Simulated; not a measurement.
**A Fermi-surface study of Se$_{3}$Br (I4/mmm)**

```
Se Br
1.0
    -1.90124    1.90124    8.48190
     1.90124   -1.90124    8.48190
     1.90124    1.90124   -8.48190
Se Br
3 1
Direct
  0.25000 0.75000 0.50000
  0.75000 0.25000 0.50000
  0.50000 0.50000 0.00000
  0.00000 0.00000 0.00000
```

Computed with an electronic-structure code, DFT PBE, scalar-relativistic, plane waves, PAW; levels and slopes on a dense k mesh at the converged density. No spin polarisation. Mesh 24×24×24, interpolated with the band slopes. Cell and positions as given, without relaxation. The cell comes from a database of computed structures, not from a measurement.

Part 1: The sheets

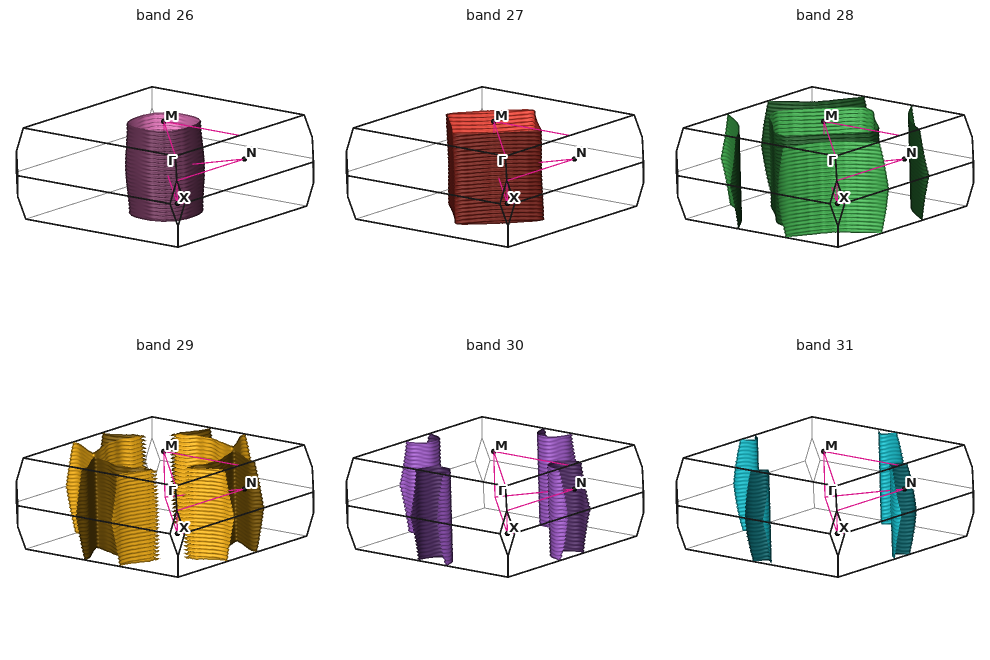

Fermi surface of this crystal. Each panel holds one band. The brighter face of a sheet looks towards empty states.

Q: Summarise the topology of this Fermi surface.

A: Six bands cross the Fermi level; this is a quasi-two-dimensional metal.

Band 26: one open hole tube parallel to Γ–M.
Band 27: one open hole tube parallel to Γ–M.
Band 28: two open hole tubes parallel to Γ–M.
Band 29: two open electron tubes parallel to Γ–M.
Band 30: two open electron tubes parallel to Γ–M.
Band 31: two open electron tubes parallel to Γ–M.
The shape of the surface of band 29 changes its kind within 0.04 eV of this level, so small parts may appear, vanish, join or separate.

Q: What does the calculation give for N(E_F) and the Drude plasma frequency?

A: The density of states at the Fermi level is 2.7 states/eV per primitive cell. The intraband plasma frequencies along the cartesian axes x, y and z of the cell as given are 9.1, 9.1 and 0.20 eV.

Part 2: Cuts and bands

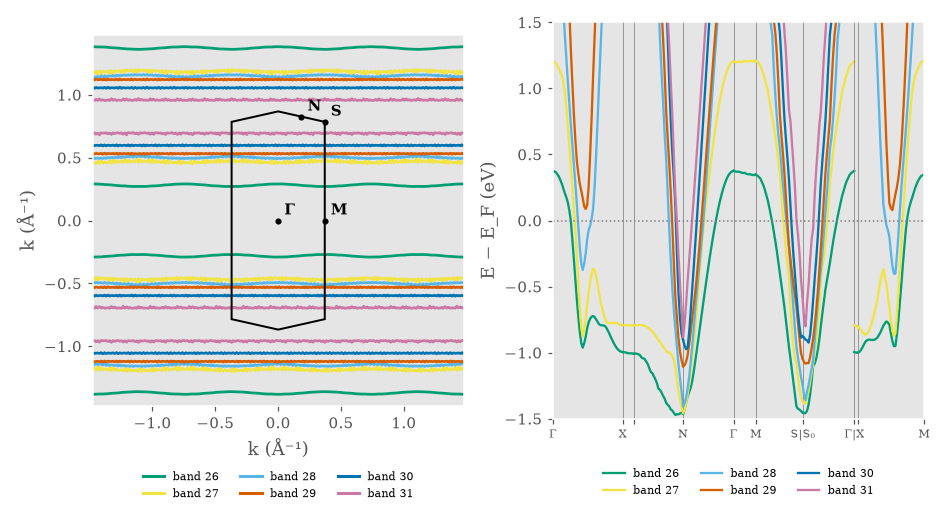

This crystal: cut through the Fermi surface in the plane through Γ, M and N, and the bands that cross the Fermi level.

Q: For each band, read its level at the labelled points (eV from the Fermi level).

A:
```
   band      Γ      M      X      P      N
band 26  +0.38  +0.35  −1.00  −1.01  −1.46
band 27  +1.21  +1.21  −0.80  −0.80  −1.46
band 28  above  above  above  above  −1.41
band 29  above  above  above  above  −1.10
band 30  above  above  above  above  −0.90
band 31  above  above  above  above  −0.88
```

Negative values are filled states; "above" and "below" lie outside the plotted window.

Part 3: Weight on the atoms

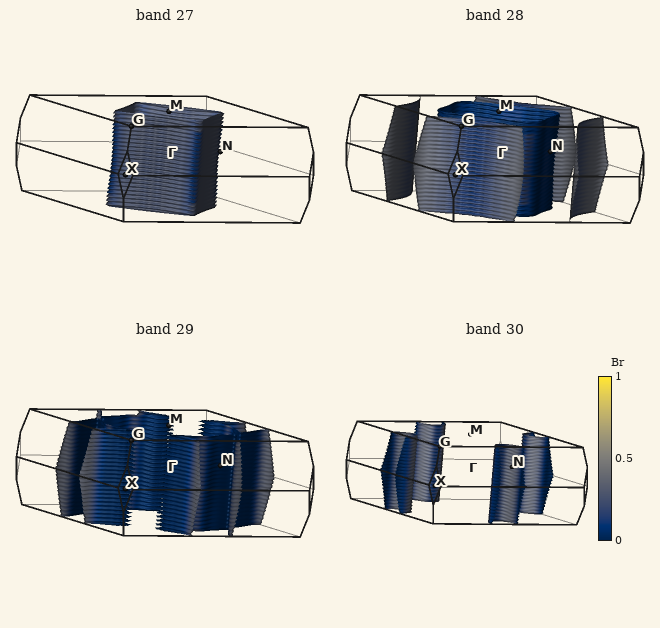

Fermi surface of this crystal (the four sheets of greatest area among six bands), coloured by the weight of the states on Br (Voronoi cells).

Q: On which elements do the states at the Fermi level lie?

A: Band 27: Se (73 %) and Br (27 %). Band 28: Se (81 %) and Br (19 %). Band 29: almost wholly on Se; Br holds 4 %. Band 30: Se (79 %) and Br (21 %).

Spin-orbit coupling is left out; with Se and Br it can split, shift or remove sheets. Necks and pockets thinner than about two mesh steps aren't resolved, so separate pockets may in truth be joined.

The run (self-consistency and the dense mesh) took 3.9 min on 1 thread of Arm Neoverse V2, with other jobs on the host, peak memory 2 GiB.
